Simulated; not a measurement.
**Run report: CH6AlSi (charge +1), single-point calculation**

The run: single-point calculation of CH6AlSi, charge +1. Method and program: RKS r2SCAN-D4/def2-TZVPP.

The geometry comes from this level: PBE0-D4/def2-TZVP.

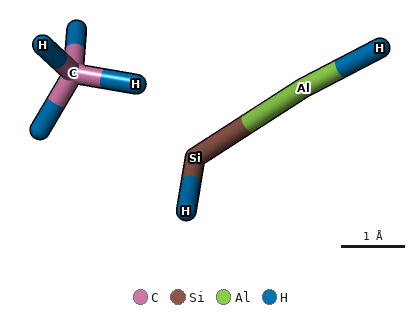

The structure (stick view, seen at a tilt). Sticks mark near contacts. Bond lengths as drawn: Al–H 1.58 Å, Al–Si 2.50 Å, C–H 1.09 to 1.14 Å and H–Si 1.53 Å.

## Input file
```yaml
crystal:
  periodic: [false, false, false]
  atoms:
    - {symbol: C, position_ang: [-0.906190, 1.534107, -0.573154]}
    - {symbol: Si, position_ang: [1.387141, 0.560304, -0.558686]}
    - {symbol: Al, position_ang: [1.032839, -1.177590, 1.209673]}
    - {symbol: H, position_ang: [-0.639829, 1.770817, -1.601502]}
    - {symbol: H, position_ang: [-0.677278, 2.346472, 0.110347]}
    - {symbol: H, position_ang: [-1.972183, 1.288414, -0.537192]}
    - {symbol: H, position_ang: [0.908987, -0.579188, -1.458420]}
    - {symbol: H, position_ang: [1.024434, -2.253172, 2.365921]}
    - {symbol: H, position_ang: [-0.505305, 0.537244, -0.200391]}
basis:
  gaussian: {orbitals: def2-TZVPP}
total_charge: 1
hamiltonian: {xc: r2scan, dispersion: d4}
```

Machine: 2 threads of Arm Neoverse V1, 23 GiB of memory available, shared host.

Run as:
```bash
dft run in.yaml --threads 2 --pin off --events-out ev --progress --plain --max-ram 4352MiB
```

## The program's output
```
Functional definition: r2SCAN
  name "r2SCAN"
  cite "Furness, Kaplan, Ning, Perdew & Sun, J. Phys. Chem. Lett. 11, 8208 (2020) doi:10.1021/acs.jpclett.0c02405"
  cite "Furness, Kaplan, Ning, Perdew & Sun, J. Phys. Chem. Lett. 11, 9248 (2020) doi:10.1021/acs.jpclett.0c03077"
  parent r2scan
  parameter k0 = 0.174
  parameter k1 = 0.065
  parameter a1 = 4.9479
  exchange = r2scan_x(k0 = k0, k1 = k1, a1 = a1)
  correlation = r2scan_c
1091 factors; their error is unknown
mean field evaluation 1: about -15584.8399 eV, gradient 7.3e1 eV
mean field evaluation 2: about -15471.3862 eV, gradient 1.5e2 eV
mean field evaluation 4: about -15597.1075 eV, gradient 1.8e1 eV
mean field evaluation 8: about -15598.3938 eV, gradient 1.9e-1 eV
mean field evaluation 16: about -15598.3643 eV, gradient 1.1e-3 eV
mean field -15598.36429102 eV, -573.2293147439 hartree, gradient 2.5e-5 eV, S^2 0.000000; 0 other end points of the search recorded, 0 dependent functions left out
reference -15598.36430530 eV, -573.2293152687 hartree; 19, 19 occupied and 180, 180 virtual orbitals, 1091 factors
Total energy: -15598.40037805 eV, -573.2306409178 hartree
```

## Summary

- outcome: converged
- total energy: −15598.4004 eV
- mean-field energy: −15598.3643 eV
- dispersion energy: −0.0361 eV
- SCF solution under orbital rotations: stable
- wall time: 4.4 s (CPU time 8.2 s)
- peak memory: 0.23 GiB
